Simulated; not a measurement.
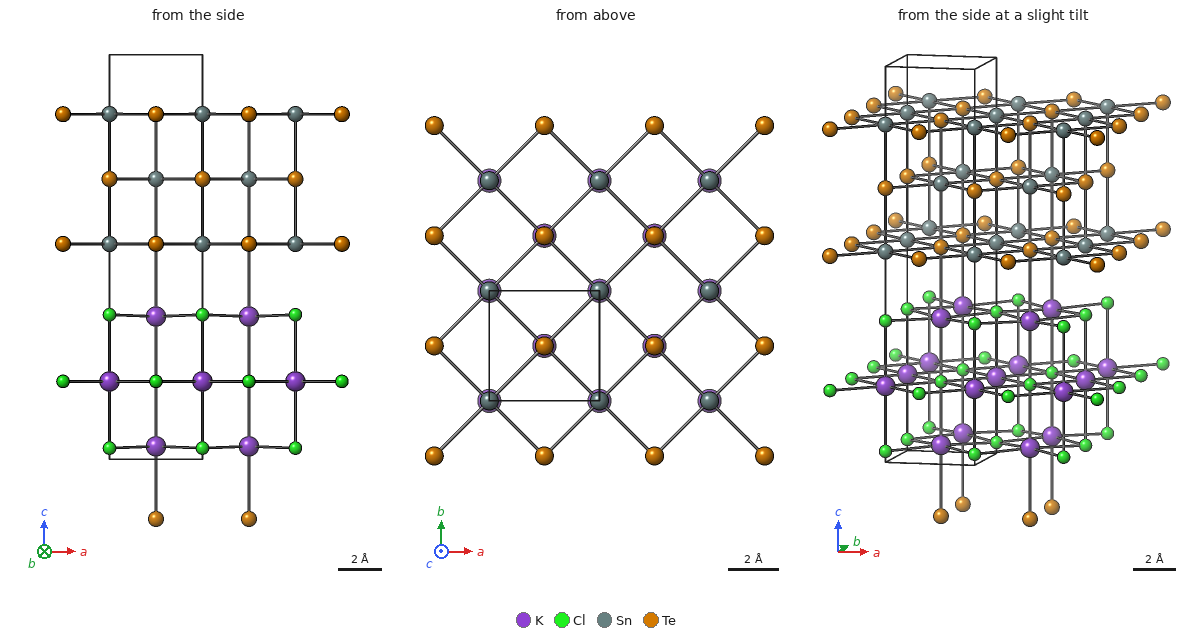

A ball-and-stick picture of a periodic stack of two materials, seen from the side, from above and from the side at a slight tilt; the box is the simulation cell in a reduced setting, and 2×2 cells are drawn in the plane (a layer on the cell's face shows at both ends).

### Identify both sides of the interface and their planes.

KCl (1 0 0) (Fm-3m, 6 atoms) and SnTe (1 0 0) (Fm-3m, 6 atoms).

### Give the in-plane cell and the period of the stack.

The in-plane vectors are 4.41 and 4.41 Å long, those of KCl, to which SnTe is strained; the stack repeats after 19.2 Å.

The atoms and the stacking vector were relaxed with DFT PBEsol, scalar-relativistic, plane waves, PAW, the in-plane cell held. The two parents, named as they started, are listed structures, not always the stable forms, and thin layers can change their stacking on relaxation.

Cost: the PBEsol cell relaxation behind this (12 atoms in its input) took 8 min (wall time) on one thread (processor not recorded). The program was a development build.
